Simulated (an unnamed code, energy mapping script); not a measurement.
**NaNiO2: exchange couplings from total energies**

Wanted: the magnetic order of NaNiO2, its couplings and an estimate of its ordering temperature, by HSE06.

Main program and level: unnamed code; HSE06; plane waves, collinear spin, no spin–orbit coupling.

### 1. The starting structure

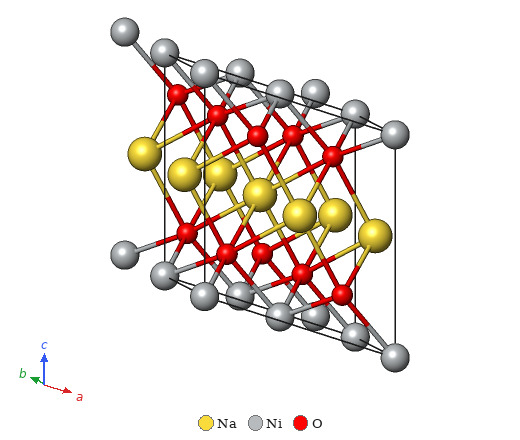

Start, viewed slightly off an axis; sodium yellow, nickel light grey, oxygen red. 1×2×1 cells are drawn. This picture shows the conventional cell, with its axes. Some periodic images of atoms are drawn too.

Exact exchange localises the open shell without a U to choose, and it is dear.

### 2. Run 1 (parallel; cell A, 8 atoms)

The parallel order is the zero of energy for this cell and mesh.

Input file input.yaml:

```yaml
crystal:
  lattice:
    - [2.665, -1.43, 0.0]
    - [-2.665, -4.29, 0.0]
    - [-0.707340739, 1.43, -5.235997538]
  atoms:
    - { symbol: Na, position: [0.25, 0.75, 0.5] }
    - { symbol: Na, position: [0.75, 0.25, 0.5] }
    - { symbol: Ni, position: [0.0, 0.0, 0.0], spin: 2.0 }
    - { symbol: Ni, position: [0.5, 0.5, 0.0], spin: 2.0 }
    - { symbol: O, position: [0.622, 0.861, 0.205] }
    - { symbol: O, position: [0.122, 0.361, 0.205] }
    - { symbol: O, position: [0.878, 0.639, 0.795] }
    - { symbol: O, position: [0.378, 0.139, 0.795] }
magnetization:
  spin_polarized: true
kpoints:
  mp_grid: { grid: [7, 4, 4] }
hamiltonian:
  xc: hse06
scf:
  occupations: { method: fermi_dirac, width: 0.05 }
output:
  eigenvalues: true
```

Launch:

```
$ dft run input.yaml --threads 4 --pin off --max-ram 8192MiB --backend cpu --events-out ev --progress --plain --runs-dir out
```

Numbers of over 12 decimals in the logs are rounded to 6 here.

Output:

```text
Engine: dft, aarch64-unknown-linux-gnu
Pseudopotentials: kind: paw
Pseudopotential: Na, paw, valence charge 9, recommended cutoff 420 eV (normal), Na.paw
Pseudopotential: Ni, paw, valence charge 18, recommended cutoff 420 eV (normal), Ni.paw
Pseudopotential: O, paw, valence charge 6, recommended cutoff 420 eV (normal), O.paw
Functional definition: HSE06
  parameter a = 0.25
  parameter omega = 0.11/bohr
  exchange = pbe_x - a*pbe_x_sr(omega) + a*exact_x_sr(omega)
  correlation = pbe_c
Crystal: 8 atoms, lattice volume = 79.816 Å³
Basis set: ecut = 420 eV, 1561 PW (Γ)
Bands: 50, of which v1, the nominal top of the filled ones, is band 39 counted from 1 (38 counted from 0)
Symmetry: 4 space group operations
Space group: C2/m (ITA 12), of the structure as read, at distance tolerance 4.3e-5 Å
Magnetic group: BNS 12.58 (UNI 65), of the structure as read, at distance tolerance 4.3e-5 Å
k-points: 58 of 112
Non-local potential: Na, projectors of the file, l = 0: 3, l = 1: 2, l = 2: 1
Non-local potential: Ni, projectors of the file, l = 0: 3, l = 1: 2, l = 2: 3, l = 3: 1
Non-local potential: O, projectors of the file, l = 0: 2, l = 1: 2, l = 2: 1
PAW form: soft (Blöchl's): semilocal exchange-correlation on the pseudo side does not see the compensation charge
PAW frozen core: Na, regenerated for the run's functional, and the local potential with it (the file was generated under x = pbe(κ = 0.804, μ = 0.219515), c = pbe(β = 0.066725))
PAW frozen core: Ni, regenerated for the run's functional, and the local potential with it (the file was generated under x = pbe(κ = 0.804, μ = 0.219515), c = pbe(β = 0.066725))
PAW frozen core: O, regenerated for the run's functional, and the local potential with it (the file was generated under x = pbe(κ = 0.804, μ = 0.219515), c = pbe(β = 0.066725))
PAW one-centre angular grid: Na, 110 points (default); XC on 96 Gauss nodes
PAW one-centre angular grid: Ni, 590 points (default); XC on 96 Gauss nodes
PAW one-centre angular grid: O, 110 points (default); XC on 96 Gauss nodes
Initial density: superposition of atomic densities (chi_scale 0.1, normalization cell, long waves kept (reshape's long-wave potential 0.10 eV rms))
Starting moments: Σ|m| = 4 μB on 2 of 8 sites
Initial wavefunctions: pseudopotential atomic-orbital guess
Functional: x = pbe(κ = 0.804, μ = 0.219515), c = pbe(β = 0.066725), warm-up for x = pbe(κ = 0.804, μ = 0.219515) + 0.25 (exact − pbe) at short range (hse, ω = 0.207870 Å⁻¹), c = pbe(β = 0.066725); HSE06 as pw.x's `hse` composes it (authors' and Libxc's form: `xc: wpbeh`)
iter 1 solved again at ethr=6.20e-2 eV; its pass at ethr=1.00e-1 eV (dr2=4.83e1 eV) is discarded
SCF iter   1: F=—  HF=-16926.624010 eV  |F-HF|=—  |Δ(HF+E_count)|=         —  Δρ=2.44e-1 (↑6.45e-2 ↓2.44e-1)  dr2=4.77e1  dr2_m=8.42e0  M=1.576 μB ∫|m|=1.596 μB  β_m=0.30  ethr=6.20e-2  ⟨swp⟩=2.0  Hψ=27784  notcnv=0
preconditioner: auto → Kerker (q_TF=auto, 2.718 Å⁻¹)  [metal: Δε(μ)=0.008 eV  Ē_g=17.406 eV  σ=0.050 eV  W_gap=0.04  n_scr=30 (ndim 8)  ℏωp=31.7 eV  f_vac=0.000  D(μ)=4.63/eV (n_scr^D=48)]
spin=Collinear: Kerker preconditioning applied to the charge; magnetization (m = ρ↑ − ρ↓) channel mixes plain (no charge-response kernel on spin).
SCF iter   2: F=—  HF=-16921.784529 eV  |F-HF|=—  |Δ(HF+E_count)|=    4.84e0  Δρ=9.68e-2 (↑9.68e-2 ↓5.31e-2)  dr2=6.29e0  dr2_m=1.64e0  M=2.007 μB ∫|m|=2.087 μB  β_m=0.30  ethr=6.11e-2  ⟨swp⟩=3.0  Hψ=12756  notcnv=0
SCF iter   3: F=—  HF=-16921.109265 eV  |F-HF|=—  |Δ(HF+E_count)|=   6.75e-1  Δρ=4.91e-2 (↑4.41e-2 ↓4.91e-2)  dr2=1.50e0  dr2_m=9.53e-1  M=2.000 μB ∫|m|=2.054 μB  β_m=0.30  ethr=8.06e-3  ⟨swp⟩=3.1  Hψ=12680  notcnv=0  defer=5
SCF iter   4: F=—  HF=-16920.934983 eV  |F-HF|=—  |Δ(HF+E_count)|=   1.74e-1  Δρ=2.74e-2 (↑2.24e-2 ↓2.74e-2)  dr2=2.53e-1  dr2_m=4.03e-1  M=2.000 μB ∫|m|=2.060 μB  β_m=0.30  ethr=1.92e-3  ⟨swp⟩=4.6  Hψ=15849  notcnv=0  defer=27
SCF iter   5: F=—  HF=-16920.956248 eV  |F-HF|=—  |Δ(HF+E_count)|=   2.13e-2  Δρ=2.88e-2 (↑2.88e-2 ↓1.09e-2)  dr2=5.76e-1  dr2_m=2.23e-1  M=2.000 μB ∫|m|=2.069 μB  β_m=1.00  ethr=3.25e-4  ⟨swp⟩=3.9  Hψ=15269  notcnv=0  defer=40
SCF iter   6: F=—  HF=-16920.884414 eV  |F-HF|=—  |Δ(HF+E_count)|=   7.18e-2  Δρ=6.33e-3 (↑4.17e-3 ↓6.33e-3)  dr2=5.13e-2  dr2_m=4.90e-3  M=2.000 μB ∫|m|=2.080 μB  β_m=0.30  ethr=3.25e-4  ⟨swp⟩=4.3  Hψ=14241  notcnv=0  defer=28
SCF iter   7: F=—  HF=-16920.912729 eV  |F-HF|=—  |Δ(HF+E_count)|=   2.83e-2  Δρ=7.17e-3 (↑2.46e-3 ↓7.17e-3)  dr2=3.15e-2  dr2_m=8.28e-3  M=2.000 μB ∫|m|=2.075 μB  β_m=0.30  ethr=6.58e-5  ⟨swp⟩=4.3  Hψ=15295  notcnv=0  defer=27
Mixer restart at iter 7: flushing history
spin-set hold released at iteration 7 (site moments contracting): the magnetisation degrees of freedom join the quasi-Newton model from the next iteration; the mixer history was flushed
SCF iter   8: F=—  HF=-16920.932710 eV  |F-HF|=—  |Δ(HF+E_count)|=   2.00e-2  Δρ=3.65e-3 (↑2.83e-3 ↓3.65e-3)  dr2=4.65e-3  dr2_m=5.62e-3  M=2.000 μB ∫|m|=2.073 μB  β_m=0.57  ethr=4.04e-5  ⟨swp⟩=2.5  Hψ=11190  notcnv=0  defer=3
[...]
SCF 1 converged in 19 iterations: F = -16920.956489 eV  dr2 = 3.19e-11
[...]
greatest PAW one-centre occupation: 1.002 electrons in one spin orbital (limit 2), on the Ni atom at site 3 (counted from 0), in its partial waves of l = 1
hybrid outer 1: dexx = +3.469e-1 eV, tail = 9.90e-4 eV
Exchange kernel: α = 0.2500, screened, ω = 0.2079 Å⁻¹, Wigner–Seitz truncation, v(0) = 1045.9867 eV·Å³, q-mesh 7×4×4, nearest image of the exchange supercell L = 20.20 Å, pair-density grid 20×30×32, without the augmentation charges, whose exchange is taken in its separable form by FFT convolution over the k-point mesh (sized by the pseudopotential files, 20×36×36 at the most), smooth part of the exact exchange by density-matrix convolution
Frozen-core exchange: fock
[...]
preconditioner: auto → none  [insulator: Δε(μ)=1.663 eV  Ē_g=19.555 eV  σ=0.050 eV  W_gap=1.00  n_scr=30 (ndim 8)  ℏωp=31.7 eV  f_vac=0.067  D(μ)=0.00/eV (n_scr^D=0)]
[...]
SCF iter   6: F=—  HF=-16917.691691 eV  |F-HF|=—  |Δ(HF+E_count)|=   7.22e-6  Δρ=3.50e-5 (↑3.29e-5 ↓3.50e-5)  dr2=8.38e-7  dr2_m=7.50e-7  M=2.000 μB ∫|m|=2.329 μB  β_m=0.55  ethr=2.11e-9  ⟨swp⟩=4.0  Hψ=15226  notcnv=0  defer=2
iter 7 solved again at ethr=1.97e-11 eV; its pass at ethr=2.80e-10 eV (dr2=1.53e-8 eV) is discarded
SCF iter   7: F=—  HF=-16917.691698 eV  |F-HF|=—  |Δ(HF+E_count)|=   7.49e-6  Δρ=1.72e-5 (↑1.72e-5 ↓1.41e-5)  dr2=1.50e-7  dr2_m=1.70e-7  M=2.000 μB ∫|m|=2.329 μB  β_m=0.85  ethr=1.97e-11  ⟨swp⟩=2.4  Hψ=29841  notcnv=0  defer=21
SCF iter   8: F=-16917.691700 eV  HF=-16917.691700 eV  |F-HF|=3.71e-8  |Δ(HF+E_count)|=   1.73e-6  Δρ=8.43e-6 (↑7.99e-6 ↓8.43e-6)  dr2=5.95e-8  dr2_m=2.72e-8  M=2.000 μB ∫|m|=2.329 μB  ethr=1.96e-11  ⟨swp⟩=5.0  Hψ=21924  notcnv=0  defer=2
SCF 3 converged in 8 iterations: F = -16917.691700 eV  dr2 = 5.95e-8
hybrid outer 2: dexx = +4.632e-4 eV, tail = 6.33e-6 eV, Δε = 1.77e-2 eV (about 3.33e-3 eV left of the loop's levels)
Exchange kernel: α = 0.2500, screened, ω = 0.2079 Å⁻¹, Wigner–Seitz truncation, v(0) = 1045.9867 eV·Å³, q-mesh 7×4×4, nearest image of the exchange supercell L = 20.20 Å, pair-density grid 20×30×32, without the augmentation charges, whose exchange is taken in its separable form by FFT convolution over the k-point mesh (sized by the pseudopotential files, 20×36×36 at the most), smooth part of the exact exchange by density-matrix convolution
Frozen-core exchange: fock
SCF iter   1: F=—  HF=-16917.691708 eV  |F-HF|=—  |Δ(HF+E_count)|=         —  Δρ=1.91e-5 (↑1.38e-5 ↓1.91e-5)  dr2=2.39e-7  dr2_m=1.41e-7  M=2.000 μB ∫|m|=2.329 μB  β_m=0.30  ethr=1.61e-8  ⟨swp⟩=4.2  Hψ=12304  notcnv=0
preconditioner: auto → none  [insulator: Δε(μ)=1.663 eV  Ē_g=19.556 eV  σ=0.050 eV  W_gap=1.00  n_scr=30 (ndim 8)  ℏωp=31.7 eV  f_vac=0.067  D(μ)=0.00/eV (n_scr^D=0)]
SCF iter   2: F=—  HF=-16917.691709 eV  |F-HF|=—  |Δ(HF+E_count)|=   2.19e-7  Δρ=1.87e-5 (↑1.87e-5 ↓1.67e-5)  dr2=6.04e-8  dr2_m=2.07e-7  M=2.000 μB ∫|m|=2.329 μB  β_m=0.52  ethr=2.12e-10  ⟨swp⟩=4.0  Hψ=13841  notcnv=0  defer=5
SCF iter   3: F=—  HF=-16917.691709 eV  |F-HF|=—  |Δ(HF+E_count)|=   1.55e-7  Δρ=1.53e-5 (↑1.53e-5 ↓1.41e-5)  dr2=3.62e-8  dr2_m=1.50e-7  M=2.000 μB ∫|m|=2.329 μB  β_m=0.76  ethr=2.77e-11  ⟨swp⟩=3.9  Hψ=12333  notcnv=0  defer=7
SCF iter   4: F=—  HF=-16917.691709 eV  |F-HF|=—  |Δ(HF+E_count)|=   4.62e-7  Δρ=9.18e-6 (↑5.74e-6 ↓9.18e-6)  dr2=8.39e-8  dr2_m=1.53e-8  M=2.000 μB ∫|m|=2.329 μB  β_m=0.87  ethr=9.55e-12  ⟨swp⟩=5.1  Hψ=18835  notcnv=0  defer=2
SCF iter   5: F=—  HF=-16917.691709 eV  |F-HF|=—  |Δ(HF+E_count)|=   1.30e-7  Δρ=8.99e-6 (↑4.90e-6 ↓8.99e-6)  dr2=1.02e-7  dr2_m=8.48e-9  M=2.000 μB ∫|m|=2.330 μB  β_m=0.87  ethr=9.55e-12  ⟨swp⟩=5.1  Hψ=18430  notcnv=0  defer=1
SCF iter   6: F=-16917.691709 eV  HF=-16917.691709 eV  |F-HF|=4.00e-9  |Δ(HF+E_count)|=   2.11e-8  Δρ=2.67e-6 (↑2.67e-6 ↓2.62e-6)  dr2=8.63e-9  dr2_m=3.04e-9  M=2.000 μB ∫|m|=2.330 μB  ethr=9.55e-12  ⟨swp⟩=4.0  Hψ=15491  notcnv=0  defer=2
SCF 4 converged in 6 iterations: F = -16917.691709 eV  dr2 = 8.63e-9
hybrid outer 3: dexx = +4.293e-6 eV, tail = 1.03e-7 eV, Δε = 2.18e-3 eV (about 6.43e-4 eV left of the loop's levels)
this state was not tested for a lower state beside it, because the functional holds exact exchange (a hybrid, or Hartree-Fock), whose exchange loop this test does not read (fock_operator); the stability check (scf.self_checks: high) cannot read this state: a pseudopotential is PAW: the check reads norm-conserving sets alone
hybrid SCF converged: 3 outer / 23 inner (+19 warm-up), last move |dexx| = 4.29e-6 eV, tail = 1.03e-7 eV
Magnetization: 2.0000 μB (40.0000 up, 38.0000 down)
Absolute magnetization: 2.3446 μB (∫|ρ↑−ρ↓|, with the PAW one-centre terms)
Spin contamination: 0.0663 ħ² per cell (⟨S²⟩ above its minimum at these occupations)
Per-site moments (μB) at R_I (Å): [(0.00125145, 0.945011), (0.00125145, 0.945011), (0.932123, 0.805007), (0.932123, 0.805007), (0.022335, 0.805007), (0.022335, 0.805007), (0.022335, 0.805007), (0.022335, 0.805007)]
Free energy (F): -16917.691709 eV
Frozen-core exchange: fock
Harris-Foulkes:  -16917.691709 eV  (|F-HF|=4.00e-9)
Internal energy: -16917.691709 eV  (E = F + TS)
E sigma→0 (E₀):  -16917.691709 eV
Fermi energy:    8.742110 eV
--- Per-component energies (eV) ---
  E_band       = -1422.890326
  E_kinetic    = 1494.234072
  E_local      = -12377.083159  (includes V_loc(G=0)·N_el)
  E_nonlocal   = 1686.225577
  E_hartree    = 4977.388914
  E_xc         = -435.067534
  E_vxc        = -552.474209  (∫ρ·V_xc dr)
  E_exx        = -355.520484  (= α·E_x^exact, valence–valence)
  E_paw        = -4155.630000  (= ΣΔE_a)
  E_vpaw       = -917.540197  (= ΣTr[D̂ρ^β])
  E_aug_tail   = 0.010125  (compensation charges beyond the density's cutoff)
  E_ewald      = -7751.642217
  E_core_change = -0.607002  (= ΣΔE_core)
  E_smearing   = -0.000000  (= −TS)
  E_closure    = -0.000000  (closes the sum)
  Σ components = -16917.691709   (vs F -16917.691709, Δ=0.00e0)
--- Band table (eV; the first three rows and the last of 116) ---
  k-point 0 ↑: bands = [... 35 lower, 6.4613, 6.7949, 6.8651, 7.5523, 7.8600, 10.0886, 10.5143, 13.9167, ... 7 higher]
  k-point 1 ↑: bands = [... 35 lower, 6.0791, 6.7016, 6.8271, 7.6013, 7.9001, 10.1628, 10.5475, 14.6665, ... 7 higher]
  k-point 2 ↑: bands = [... 35 lower, 5.7122, 6.6456, 6.7895, 7.6488, 7.9372, 10.2426, 10.5800, 16.2130, ... 7 higher]
  k-point 57 ↓: bands = [... 35 lower, 6.1964, 6.2860, 6.3335, 11.3866, 11.4863, 11.8642, 11.9263, 17.8769, ... 7 higher]
```

Wall time 2.7 min (4 threads of Arm Neoverse V2, shared host); peak memory 3.7 GiB.

Spin moment in the sphere by atom:

```csv
atom,spin moment in the sphere (μB)
Na1,0.001
Na2,0.001
Ni3,0.932
Ni4,0.932
O5,0.022
O6,0.022
O7,0.022
O8,0.022
```

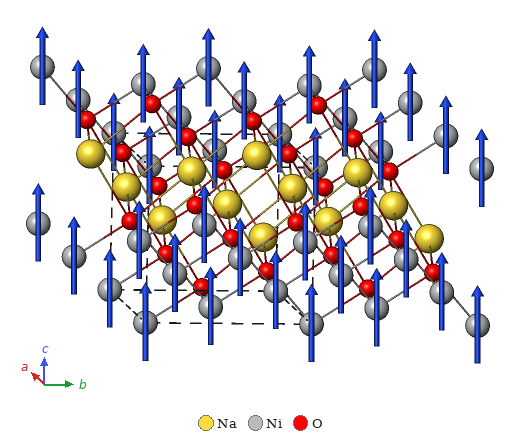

Spin moment in the sphere as arrows, the longest 0.932 μB. Up and down stand for the sign. Arrows give size and sign along the axis of quantisation, drawn up and down the page. Bonds to atoms that aren't drawn are left out. 3×2×1 cells are drawn. Some periodic images of atoms are drawn too.

The run ends ferromagnetic.

### 3. Order 2: compensated +−, cell A of 8 atoms

This order reverses 2 of the 2 neighbours at 2.86 Å and 2 of the 4 neighbours at 3.02 Å, counted for an average magnetic atom.

Changes to input.yaml since step 2:

```diff
@@ -9,3 +9,3 @@
     - { symbol: Ni, position: [0.0, 0.0, 0.0], spin: 2.0 }
-    - { symbol: Ni, position: [0.5, 0.5, 0.0], spin: 2.0 }
+    - { symbol: Ni, position: [0.5, 0.5, 0.0], spin: -2.0 }
     - { symbol: O, position: [0.622, 0.861, 0.205] }
```

Output:

```text
[...]
Crystal: 8 atoms, lattice volume = 79.816 Å³
Basis set: ecut = 420 eV, 1561 PW (Γ)
Bands: 50, of which v1, the nominal top of the filled ones, is band 39 counted from 1 (38 counted from 0)
Symmetry: 2 space group operations
[...]
k-points: 58 of 112
[...]
Starting moments: Σ|m| = 4 μB on 2 of 8 sites
Starting magnetic order: antiferromagnet; a translation exchanges its spin sublattices: spin-degenerate at every k-point
[...]
the translation (0.5, 0.5, 0) carries every atom to within crystal.symmetry.tolerance of an atom of its element with the starting moment reversed, but both spin channels are solved: under a hybrid functional one channel is solved only on norm-conserving pseudopotentials (hamiltonian.pseudopotentials.kind)
[...]
SCF iter  21: F=-16920.936131 eV  HF=-16920.936131 eV  |F-HF|=3.86e-10  |Δ(HF+E_count)|=   2.22e-9  Δρ=5.72e-7 (↑5.12e-7 ↓5.72e-7)  dr2=4.53e-10  dr2_m=7.58e-11  M=0.000 μB ∫|m|=2.029 μB  ethr=2.66e-12  ⟨swp⟩=3.3  Hψ=12855  notcnv=0
SCF 1 converged in 21 iterations: F = -16920.936131 eV  dr2 = 4.53e-10
[...]
Frozen-core exchange: fock
[...]
SCF 2 stopped early in 9 iterations: F = -16917.692513 eV  dr2 = 3.56e-5
[...]
hybrid outer 1: dexx = +3.240e-1 eV, tail = 1.01e-3 eV
[...]
Frozen-core exchange: fock
[...]
SCF 3 converged in 10 iterations: F = -16917.691336 eV  dr2 = 3.60e-8
[...]
Frozen-core exchange: fock
[...]
SCF 4 converged in 7 iterations: F = -16917.691342 eV  dr2 = 3.41e-8
[...]
Magnetization: -0.0000 μB (39.0000 up, 39.0000 down)
Absolute magnetization: 2.4296 μB (∫|ρ↑−ρ↓|, with the PAW one-centre terms)
[...]
Per-site moments (μB) at R_I (Å): [(-1.1919205046000012e-8, 0.945011), (-1.1919204959985422e-8, 0.945011), (0.932423, 0.805007), (-0.932420, 0.805007), (0.085118, 0.805007), (-0.085120, 0.805007), (-0.085120, 0.805007), (0.085118, 0.805007)]
Free energy (F): -16917.691343 eV
Frozen-core exchange: fock
[...]
Internal energy: -16917.691343 eV  (E = F + TS)
E sigma→0 (E₀):  -16917.691343 eV
Fermi energy:    8.738481 eV
[...]
--- Band table (eV; the first three rows and the last of 116) ---
  k-point 0 ↑: bands = [... 35 lower, 6.5701, 6.8154, 6.8902, 7.7458, 10.2716, 11.5340, 11.9230, 14.0186, ... 7 higher]
  k-point 1 ↑: bands = [... 35 lower, 6.2684, 6.7775, 6.8440, 7.7895, 10.3366, 11.5767, 11.9547, 14.7517, ... 7 higher]
  k-point 2 ↑: bands = [... 35 lower, 6.1844, 6.7399, 6.8038, 7.8308, 10.4036, 11.6213, 11.9820, 16.2260, ... 7 higher]
  k-point 57 ↓: bands = [... 35 lower, 5.7532, 6.1040, 6.2679, 7.3087, 10.1953, 11.4391, 11.8952, 17.8326, ... 7 higher]
```

Elapsed: 2.8 min, on 4 threads; peak memory 3.6 GiB.

Spin moment in the sphere by atom:

```csv
atom,spin moment in the sphere (μB)
Na1,0.000
Na2,0.000
Ni3,0.932
Ni4,-0.932
O5,0.085
O6,-0.085
O7,-0.085
O8,0.085
```

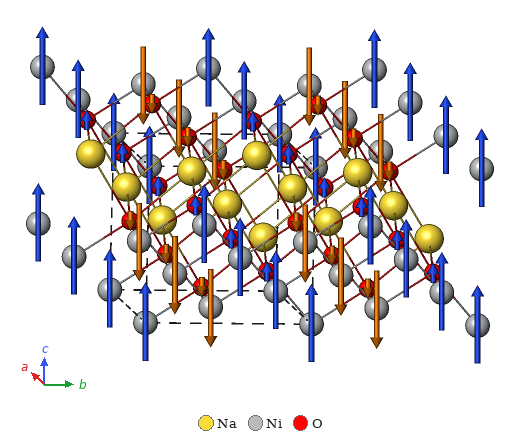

Spin moment in the sphere as arrows, the longest 0.932 μB. Up and down stand for the sign. Arrows give size and sign along the axis of quantisation, drawn up and down the page. Each arrow also spans its atom, so small moments look longer than they are. The two directions have two colours. Bonds to atoms that aren't drawn are left out. 3×2×1 cells are drawn. Some periodic images of atoms are drawn too.

The run ends antiferromagnetic, 0.18 meV a magnetic atom above the parallel order of its cell.

(Part 1 of 2 ends here.)

[Logs and program files are shortened in this print: banners, set-up blocks, solver, clock and traceback lines can be left out without a mark of their own.]

[Logs are printed without paths, hosts, clocks, repeated set-up lines and the standing remarks that a program may print on its own settings, such as how far it seeks lower states.]

[Hosts, paths, dates, database ids (printed as entryN), source tags and the programs' standing remarks are cut or masked in the printed files.]

[Where a cell is said to come from a database of computed structures, the database is the Materials Project.]
